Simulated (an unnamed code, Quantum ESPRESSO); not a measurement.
# AlN (P6_3mc): third-order response, part 2 of 3

Aim: Raman and infrared lines of AlN (P6_3mc).

Quantum ESPRESSO 8.0 development, patched; DFT LDA, scalar-relativistic, plane waves, PseudoDojo norm-conserving pseudopotentials.

So far. Step 2 (A first look): A gap of 4.3 eV opens on this mesh, so the crystal is taken as an insulator; the start stands at -5.9 GPa. Step 4 (Self-consistent run for the response): The cell stands at -0.0083 GPa, close enough for phonons. The relaxed cell has a = 3.082, c = 4.933 Å (conventional setting).

The database entry behind the starting cell differs from later determinations by our own check (inner coordinate u about 0.002 short), so it need not match the best structure at ambient conditions.

### Step 5. Zone-centre response

At q = 0 one unit cell holds all displacements; symmetry groups them into irreducible representations that are solved one by one. The response to a field gives ε∞ and the Born charges, which polar modes need. Third-order response adds the Raman tensors.

Contents of ph.in:

```
phonons
&inputph
   prefix = 'x'
   outdir = './tmp'
   fildyn = 'g.dyn'
   tr2_ph = 1.0d-18
   epsil = .true.
   lraman = .true.
   elop = .true.
/
0.000000000000 0.000000000000 0.000000000000
```

Command:

```console
$ OMP_NUM_THREADS=1 mpirun -n 8 ph.x -nk 8 -in ph.in > ph.out
```

The log of the run:

```text
[banners, grids, parts of the stress and lines that vanish by symmetry left out]
[banner, memory and clock lines left out]
Program PHONON v.8.0dev

[...]
(   1q-points):
[...]
Exchange-correlation= PW
                           (   1   4   0   0   0   0   0)
[...]
kinetic-energy cut-off    =      84.0000  Ry
     charge density cut-off    =     336.0000  Ry
     convergence threshold     =      1.0E-18
[...]
Exchange-correlation= PW
                           (   1   4   0   0   0   0   0)
[...]
q = (   0.0000000   0.0000000   0.0000000 )
     13 Sym.Ops. (with q -> -q+G )
     G cutoff =  288.7229  (  28315 G-vectors)     FFT grid: ( 36, 36, 60)
     number of k points=    48
[...]
Mode symmetry, C_6v (6mm)  point group:
[...]
Dielectric constant
[...]
End of electric fields calculation
          Dielectric constant in cartesian axis
          (       4.349408375       0.000000000       0.000000000 )
          (       0.000000000       4.349408375      -0.000000000 )
          (       0.000000000      -0.000000000       4.566423335 )
          Effective charges (d Force / dE) in cartesian axis without acoustic sum rule applied (asr)
           atom    1  Al    Mean Z*:        2.56227
      Ex  (        2.50822       -0.00000        0.00000 )
      Ey  (        0.00000        2.50822        0.00000 )
      Ez  (        0.00000        0.00000        2.67037 )
           atom    2  Al    Mean Z*:        2.56227
      Ex  (        2.50822       -0.00000       -0.00000 )
      Ey  (        0.00000        2.50822       -0.00000 )
      Ez  (       -0.00000        0.00000        2.67037 )
           atom    3  N     Mean Z*:       -2.56266
      Ex  (       -2.50876        0.00000        0.00000 )
      Ey  (        0.00000       -2.50876       -0.00000 )
      Ez  (        0.00000       -0.00000       -2.67046 )
           atom    4  N     Mean Z*:       -2.56266
      Ex  (       -2.50876        0.00000        0.00000 )
      Ey  (        0.00000       -2.50876       -0.00000 )
      Ez  (        0.00000        0.00000       -2.67046 )
          Effective charges Sum: Mean:       -0.00078
[...]
Effective charges (d Force / dE) in cartesian axis with asr applied:
           atom    1  Al    Mean Z*:        2.56247
[...]
atom    2  Al    Mean Z*:        2.56247
[...]
atom    3  N     Mean Z*:       -2.56247
[...]
atom    4  N     Mean Z*:       -2.56247
[...]
Dielectric constant from finite-differences
          (       4.349367573       0.000000000       0.000000000 )
          (       0.000000000       4.349367573       0.000000000 )
          (       0.000000000       0.000000000       4.566375911 )
[...]
(       0.000000000      -0.000000000      -0.067488414 )
          (       0.000000000      -0.000000000       0.000000000 )
          (      -0.067488414       0.000000000       0.000000000 )
          (      -0.000000000      -0.000000000       0.000000000 )
          (      -0.000000000       0.000000000      -0.067488414 )
          (       0.000000000      -0.067488414       0.000000000 )
          (      -0.067488414      -0.000000000       0.000000000 )
          (       0.000000000      -0.067488414       0.000000000 )
[...]
(       0.000000000       0.260655793      -0.172020519 )
          (       0.000000000      -0.172020519       0.000000000 )
          (      -0.192439775       0.000000000       0.000000000 )
          (       0.000000000      -0.192439775       0.000000000 )
          (       0.000000000       0.000000000       0.417268337 )
[...]
Representation #   1 mode #   1
[...]
End of self-consistent calculation
     Convergence has been achieved
     Representation #   2 mode #   2
[...]
End of self-consistent calculation
     Convergence has been achieved
     Representation #   3 mode #   3
[...]
End of self-consistent calculation
     Convergence has been achieved
     Representation #   4 mode #   4
[...]
End of self-consistent calculation
     Convergence has been achieved
     Representation #   5 modes #   5   6
[...]
End of self-consistent calculation
     Convergence has been achieved
     Representation #   6 modes #   7   8
[...]
End of self-consistent calculation
     Convergence has been achieved
     Representation #   7 modes #   9  10
[...]
End of self-consistent calculation
     Convergence has been achieved
     Representation #   8 modes #  11  12
[...]
End of self-consistent calculation
     Convergence has been achieved
[...]
Dielectric constant in cartesian axis
          (       4.349408375       0.000000000       0.000000000 )
          (       0.000000000       4.349408375      -0.000000000 )
          (       0.000000000      -0.000000000       4.566423335 )
          Effective charges (d Force / dE) in cartesian axis without acoustic sum rule applied (asr)
           atom    1  Al    Mean Z*:        2.56227
      Ex  (        2.50822       -0.00000        0.00000 )
      Ey  (        0.00000        2.50822        0.00000 )
      Ez  (        0.00000        0.00000        2.67037 )
           atom    2  Al    Mean Z*:        2.56227
      Ex  (        2.50822       -0.00000       -0.00000 )
      Ey  (        0.00000        2.50822       -0.00000 )
      Ez  (       -0.00000        0.00000        2.67037 )
           atom    3  N     Mean Z*:       -2.56266
      Ex  (       -2.50876        0.00000        0.00000 )
      Ey  (        0.00000       -2.50876       -0.00000 )
      Ez  (        0.00000       -0.00000       -2.67046 )
           atom    4  N     Mean Z*:       -2.56266
      Ex  (       -2.50876        0.00000        0.00000 )
      Ey  (        0.00000       -2.50876       -0.00000 )
      Ez  (        0.00000        0.00000       -2.67046 )
          Effective charges Sum: Mean:       -0.00078
[...]
Effective charges (d Force / dE) in cartesian axis with asr applied:
           atom    1  Al    Mean Z*:        2.56247
[...]
atom    2  Al    Mean Z*:        2.56247
[...]
atom    3  N     Mean Z*:       -2.56247
[...]
atom    4  N     Mean Z*:       -2.56247
[...]
q = (    0.000000000   0.000000000   0.000000000 )
[...]
freq (    1) =      -0.040186 [THz] =      -1.340465 [cm-1]
     freq (    2) =      -0.039079 [THz] =      -1.303551 [cm-1]
     freq (    3) =      -0.039079 [THz] =      -1.303551 [cm-1]
     freq (    4) =       7.241525 [THz] =     241.551264 [cm-1]
     freq (    5) =       7.241525 [THz] =     241.551264 [cm-1]
     freq (    6) =      16.632236 [THz] =     554.791672 [cm-1]
     freq (    7) =      18.744311 [THz] =     625.242919 [cm-1]
     freq (    8) =      20.166781 [THz] =     672.691419 [cm-1]
     freq (    9) =      20.166781 [THz] =     672.691419 [cm-1]
     freq (   10) =      20.489172 [THz] =     683.445220 [cm-1]
     freq (   11) =      20.489172 [THz] =     683.445220 [cm-1]
     freq (   12) =      22.058681 [THz] =     735.798381 [cm-1]
[...]
Mode symmetry, C_6v (6mm)  point group:
     freq (   1-   1) =         -1.3  [cm-1]   --> A_1             I+R
     freq (   2-   3) =         -1.3  [cm-1]   --> E_1             I+R
     freq (   4-   5) =        241.6  [cm-1]   --> E_2             R
     freq (   6-   6) =        554.8  [cm-1]   --> B_1
     freq (   7-   7) =        625.2  [cm-1]   --> A_1             I+R
     freq (   8-   9) =        672.7  [cm-1]   --> E_2             R
     freq (  10-  11) =        683.4  [cm-1]   --> E_1             I+R
     freq (  12-  12) =        735.8  [cm-1]   --> B_1
```

Numbers from this step:

| Property | Result |
| --- | --- |
| miss of the charge sum rule | 0.001080 e |
| largest acoustic frequency at the zone centre before the sum rule | -1.34 cm⁻¹ |
| highest optical zone-centre mode (no LO-TO term) | 735.8 cm⁻¹ |
| lowest optical zone-centre mode | 241.6 cm⁻¹ |
| mean high-frequency dielectric constant | 4.422 |
| largest Born charge in size (third of the trace) | 2.563 e |

Born charge (rows field, columns displacement), before the sum rule (e), principal values of the symmetric part by kind of site:

| atom | atoms with these values | low | middle | high | mean |
| --- | --- | --- | --- | --- | --- |
| Al1 | 2 | 2.51 | 2.51 | 2.67 | 2.56 |
| N3 | 2 | -2.67 | -2.51 | -2.51 | -2.56 |

In full for Al1:

```
2.51 0.00 0.00
0.00 2.51 0.00
0.00 0.00 2.67
```

High-frequency dielectric tensor:

```
4.35 0.00 0.00
0.00 4.35 0.00
0.00 0.00 4.57
```

The acoustic modes at Γ come out as far as 1.3 cm⁻¹ from zero, where they should vanish, a small numerical error; the Born charges miss their sum rule by 0.0011 e, which is good.

### Step 6. Modes with the sum rule

A rigid shift of the crystal must cost nothing, but grids and finite bases break this; the acoustic sum rule is imposed before the matrix is diagonalised again. With Born charges the intensities follow, and the static dielectric tensor.

Contents of dynmat.in:

```
&input
   fildyn = 'g.dyn'
   asr = 'crystal'
   fileig = 'dynmat.eig'
   lperm = .true.
/
```

Command:

```console
$ dynmat.x -in dynmat.in > dynmat.out
```

The log of the run:

```text
[banner, memory and clock lines left out]
Program DYNMAT v.8.0dev

     Reading Dynamical Matrix from file g.dyn
     ...Force constants read
     ...epsilon and Z* read
     ...Raman cross sections read
     Acoustic Sum Rule: || Z*(ASR) - Z*(orig)|| =    7.716610E-04
     Acoustic Sum Rule: ||dyn(ASR) - dyn(orig)||=    8.120175E-06
     A direction for q was not specified:TO-LO splitting will be absent

     Polarizability (A^3 units)
     multiply by 0.467163 for Clausius-Mossotti correction (not under assume_isolated = 'mt')
        10.817948    0.000000    0.000000
         0.000000   10.817948   -0.000000
         0.000000   -0.000000   11.518865

     IR activities are in (D/A)^2/amu units
     Raman activities are in A^4/amu units
     multiply Raman by 0.047629 for Clausius-Mossotti correction (not under assume_isolated = 'mt')

# mode   [cm-1]    [THz]      IR          Raman   depol.fact
    1     -0.00   -0.0000    0.0000         0.0000    0.7478
    2      0.00    0.0000    0.0000         0.0000    0.7492
    3      0.00    0.0000    0.0000         0.0000    0.1579
    4    241.55    7.2415    0.0000         0.0580    0.7500
    5    241.55    7.2415    0.0000         0.0580    0.7500
    6    554.79   16.6322    0.0000         0.0000    0.7484
    7    625.24   18.7443   35.6867        21.0784    0.7474
    8    672.69   20.1668    0.0000         9.7211    0.7500
    9    672.69   20.1668    0.0000         9.7211    0.7500
   10    683.45   20.4892   31.4902         5.0173    0.7500
   11    683.45   20.4892   31.4902         5.0173    0.7500
   12    735.80   22.0587    0.0000         0.0000    0.7323

Electronic dielectric permittivity tensor (relative, adimensional)
         4.349408    0.000000    0.000000
         0.000000    4.349408   -0.000000
         0.000000   -0.000000    4.566423

 ... with zone-center polar mode contributions
         7.892097   -0.000000    0.000000
         0.000000    7.892097   -0.000000
         0.000000   -0.000000    9.363472

)
[end of the log left out, with the tail of the file of modes that dynmat.x writes under the same name]
```

This step gave:

* mean static dielectric constant: 8.383

Unit eigenvectors of the mass-weighted matrix after the sum rule; no LO-TO term. Modes at Γ, with each element's share of the kinetic energy:

```csv
mode,frequency (cm⁻¹),symmetry,Al %,N %
1,0.0,acoustic,66,34
2,0.0,acoustic,66,34
3,0.0,acoustic,66,34
4,241.6,E2,71,29
5,241.6,E2,71,29
6,554.8,B1,100,0
7,625.2,A1,34,66
8,672.7,E2,29,71
9,672.7,E2,29,71
10,683.4,E1,34,66
11,683.4,E1,34,66
12,735.8,B1,0,100
```

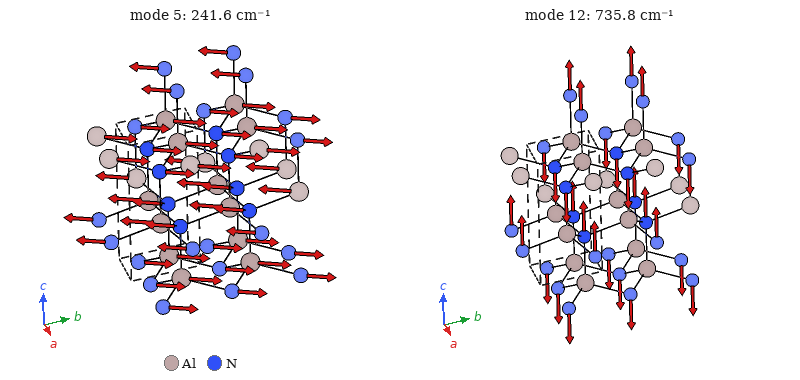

Displacement patterns of modes 5 and 12 at Γ; arrows are exaggerated. 2×2×1 cells are drawn. Some periodic images of atoms are drawn too.

Degenerate modes summed, no LO-TO term. Infrared lines, with heights relative to the strongest:

| position (cm⁻¹) | lines merged | label | IR intensity, relative |
| --- | --- | --- | --- |
| 242 | 2 | E2 | 0.0 |
| 555 | 1 | B1 | 0.0 |
| 625 | 1 | A1 | 57 |
| 673 | 2 | E2 | 0.0 |
| 683 | 2 | E1 | 100 |
| 736 | 1 | B1 | 0.0 |

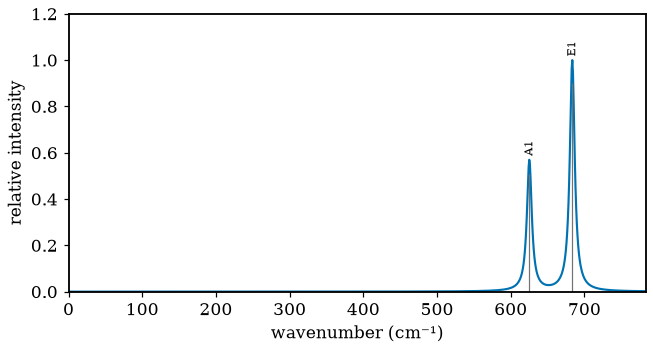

The infrared spectrum, broadened with Lorentzians of width 8 cm⁻¹; bars mark the lines.

Degenerate modes summed. Lines of the Raman spectrum (strongest = 100):

```csv
position (cm⁻¹),lines merged,label,"Raman activity, relative"
242,2,E2,0.6
555,1,B1,0.0
625,1,A1,100
673,2,E2,92
683,2,E1,48
736,1,B1,0.0
```

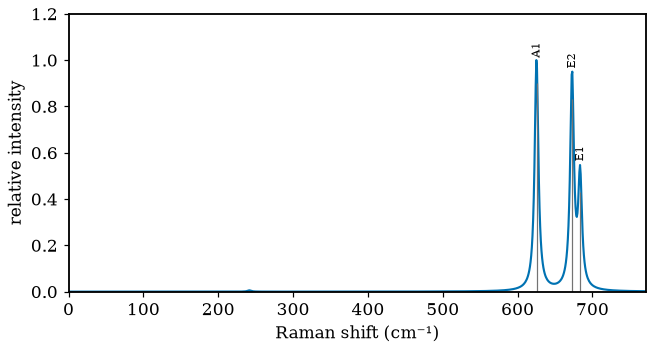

The Raman spectrum, broadened with Lorentzians of width 6 cm⁻¹; bars mark the lines.

Static dielectric tensor (ions relaxed, fixed cell):

```
7.89 0.00 0.00
0.00 7.89 0.00
0.00 0.00 9.36
```

The rule moves no optical mode by more than 0.1 cm⁻¹.

### Step 7. Sum rules set otherwise (asr no)

Without the rule the raw error of the acoustic modes shows.

Contents of dynmat.in:

```
&input
   fildyn = 'g.dyn'
   asr = 'no'
   fileig = 'dynmat.eig'
   lperm = .true.
/
```

Command:

```console
$ dynmat.x -in dynmat.in > dynmat.out
```

The log of the run:

```text
[banner, memory and clock lines left out]
Program DYNMAT v.8.0dev

     Reading Dynamical Matrix from file g.dyn
     ...Force constants read
     ...epsilon and Z* read
     ...Raman cross sections read
     A direction for q was not specified:TO-LO splitting will be absent

     Polarizability (A^3 units)
     multiply by 0.467163 for Clausius-Mossotti correction (not under assume_isolated = 'mt')
        10.817948    0.000000    0.000000
         0.000000   10.817948   -0.000000
         0.000000   -0.000000   11.518865

     IR activities are in (D/A)^2/amu units
     Raman activities are in A^4/amu units
     multiply Raman by 0.047629 for Clausius-Mossotti correction (not under assume_isolated = 'mt')

# mode   [cm-1]    [THz]      IR          Raman   depol.fact
    1     -1.34   -0.0402    0.0000         0.0000    0.1526
    2     -1.30   -0.0391    0.0000         0.0000    0.7500
    3     -1.30   -0.0391    0.0000         0.0000    0.7500
    4    241.55    7.2415    0.0000         0.0580    0.7500
    5    241.55    7.2415    0.0000         0.0580    0.7500
    6    554.79   16.6322    0.0000         0.0000    0.7493
    7    625.24   18.7443   35.6871        21.0784    0.7474
    8    672.69   20.1668    0.0000         9.7211    0.7500
    9    672.69   20.1668    0.0000         9.7211    0.7500
   10    683.45   20.4892   31.4923         5.0173    0.7500
   11    683.45   20.4892   31.4923         5.0173    0.7500
   12    735.80   22.0587    0.0000         0.0000    0.7448

Electronic dielectric permittivity tensor (relative, adimensional)
         4.349408    0.000000    0.000000
         0.000000    4.349408   -0.000000
         0.000000   -0.000000    4.566423

 ... with zone-center polar mode contributions
         7.892350   -0.000000    0.000000
        -0.000000    7.892350    0.000000
         0.000000    0.000000    9.363541

[end of the log left out, with the tail of the file of modes that dynmat.x writes under the same name]
```

Zone-centre frequencies as printed; negative means imaginary. Modes:

| mode | frequency (cm⁻¹) |
| --- | --- |
| 1 | -1.34 |
| 2 | -1.3 |
| 3 | -1.3 |
| 4 | 241.6 |
| 5 | 241.6 |
| 6 | 554.8 |
| 7 | 625.2 |
| 8 | 672.7 |
| 9 | 672.7 |
| 10 | 683.5 |
| 11 | 683.5 |
| 12 | 735.8 |

Against the first rule no mode moves by more than 1.4 cm⁻¹.

### Step 8. Sum rules set otherwise: a sum rule for molecules or wires on a crystal

This rule also removes rotations, which suits wires and not a crystal; it is tried to see the harm.

Contents of dynmat.in:

```
&input
   fildyn = 'g.dyn'
   asr = 'one-dim'
   fileig = 'dynmat.eig'
   lperm = .true.
/
```

Command:

```console
$ dynmat.x -in dynmat.in > dynmat.out
```

The log of the run:

```text
[banner, memory and clock lines left out]
Program DYNMAT v.8.0dev

     Reading Dynamical Matrix from file g.dyn
     ...Force constants read
     ...epsilon and Z* read
     ...Raman cross sections read
asr rotation axis in 1D system=    3
     For the rotational sum rules    3 atoms are taken in another cell, next to their neighbours
     Acoustic Sum Rule: || Z*(ASR) - Z*(orig)|| =    7.716610E-04
     Acoustic Sum Rule: ||dyn(ASR) - dyn(orig)||=    5.614247E-01
     Message from routine dynmat:
     WARNING: the charges keep any dipole. Ignore the strengths of the modes set to zero; with q typed a rigid rotation may get a frequency
     A direction for q was not specified:TO-LO splitting will be absent

     Polarizability (A^3 units)
     multiply by 0.467163 for Clausius-Mossotti correction (not under assume_isolated = 'mt')
        10.817948    0.000000    0.000000
         0.000000   10.817948   -0.000000
         0.000000   -0.000000   11.518865

     IR activities are in (D/A)^2/amu units
     Raman activities are in A^4/amu units
     multiply Raman by 0.047629 for Clausius-Mossotti correction (not under assume_isolated = 'mt')

# mode   [cm-1]    [THz]      IR          Raman   depol.fact
    1     -0.00   -0.0000    2.3286         0.6000    0.7500
    2     -0.00   -0.0000    0.1121         0.0289    0.7498
    3     -0.00   -0.0000    0.2169         0.0559    0.7500
    4      0.00    0.0000   10.0308         2.5915    0.7500
    5    243.28    7.2932    0.1728         0.1642    0.7500
    6    458.83   13.7554   10.1152         2.9210    0.7500
    7    554.79   16.6322    0.0000         0.0000    0.7487
    8    625.24   18.7443   35.6867        21.0784    0.7474
    9    675.15   20.2406    7.1526         8.6530    0.7500
   10    683.45   20.4892   31.4902         5.0173    0.7500
   11    686.14   20.5699    1.3612         9.5611    0.7500
   12    735.80   22.0587    0.0000         0.0000    0.6834

Electronic dielectric permittivity tensor (relative, adimensional)
         4.349408    0.000000    0.000000
         0.000000    4.349408   -0.000000
         0.000000   -0.000000    4.566423

 ... with zone-center polar mode contributions
         7.976188    0.048550    0.000000
         0.048550    7.920127    0.000000
         0.000000    0.000000    9.363472

[end of the log left out, with the tail of the file of modes that dynmat.x writes under the same name]
```

The run ended normally, but on settings that are not sound.

The fault: a sum rule for molecules or wires on a crystal; 1 optical mode is projected out to zero frequency, as if it were a rotation.

For a crystal the rule has to be 'simple' or 'crystal'.

Zone-centre frequencies as printed; negative means imaginary. Modes:

| mode | frequency (cm⁻¹) |
| --- | --- |
| 1 | 0 |
| 2 | 0 |
| 3 | 0 |
| 4 | 0 |
| 5 | 243.3 |
| 6 | 458.8 |
| 7 | 554.8 |
| 8 | 625.2 |
| 9 | 675.1 |
| 10 | 683.5 |
| 11 | 686.1 |
| 12 | 735.8 |

### Step 9. Modes along a direction of q (1 0 0)

A longitudinal polar mode sets up a macroscopic field that stiffens it; the term hangs on the direction from which q goes to zero.

Contents of dynmat.in:

```
&input
   fildyn = 'g.dyn'
   asr = 'crystal'
   fileig = 'dynmat.eig'
   q(1) = 1.0
   q(2) = 0.0
   q(3) = 0.0
/
```

Command:

```console
$ dynmat.x -in dynmat.in > dynmat.out
```

The log of the run:

```text
[banner, memory and clock lines left out]
Program DYNMAT v.8.0dev

     Reading Dynamical Matrix from file g.dyn
     ...Force constants read
     ...epsilon and Z* read
     ...Raman cross sections read
     Acoustic Sum Rule: || Z*(ASR) - Z*(orig)|| =    7.716610E-04
     Acoustic Sum Rule: ||dyn(ASR) - dyn(orig)||=    8.120175E-06

     Polarizability (A^3 units)
     multiply by 0.467163 for Clausius-Mossotti correction (not under assume_isolated = 'mt')
        10.817948    0.000000    0.000000
         0.000000   10.817948   -0.000000
         0.000000   -0.000000   11.518865

     IR activities are in (D/A)^2/amu units
     Raman activities are in A^4/amu units
     multiply Raman by 0.047629 for Clausius-Mossotti correction (not under assume_isolated = 'mt')

# mode   [cm-1]    [THz]      IR          Raman   depol.fact
    1     -0.00   -0.0000    0.0000         0.0000    0.7500
    2      0.00    0.0000    0.0000         0.0000    0.7451
    3      0.00    0.0000    0.0000         0.0000    0.1579
    4    241.55    7.2415    0.0000         0.0580    0.7500
    5    241.55    7.2415    0.0000         0.0580    0.7500
    6    554.79   16.6322    0.0000         0.0000    0.7498
    7    625.24   18.7443   35.6867        21.0784    0.7474
    8    672.69   20.1668    0.0000         9.7211    0.7500
    9    672.69   20.1668    0.0000         9.7211    0.7500
   10    683.45   20.4892   31.4902         5.0173    0.7500
   11    735.80   22.0587    0.0000         0.0000    0.7397
   12    920.63   27.5998   31.4902         5.0173    0.7500

[end of the log left out, with the tail of the file of modes that dynmat.x writes under the same name]
```

This step gave:

| Quantity | Value |
| --- | --- |
| highest mode moved by the LO-TO term | 920.6 cm⁻¹ |

Zone-centre frequencies as printed; negative means imaginary. Modes:

| mode | frequency (cm⁻¹) |
| --- | --- |
| 1 | 0 |
| 2 | 0 |
| 3 | 0 |
| 4 | 241.6 |
| 5 | 241.6 |
| 6 | 554.8 |
| 7 | 625.2 |
| 8 | 672.7 |
| 9 | 672.7 |
| 10 | 683.5 |
| 11 | 735.8 |
| 12 | 920.6 |

The field moves one mode, from 684 to 921 cm⁻¹; the others stay.

(Part 2 of 3 ends here.)

[Host names and launcher messages were left out of these logs when they were recorded.]

[Logs are printed without paths, hosts, clocks, repeated set-up lines and the standing remarks that a program may print on its own settings, such as how far it seeks lower states.]

[Hosts, paths, dates, database ids (printed as entryN), source tags and the programs' standing remarks are cut or masked in the printed files.]
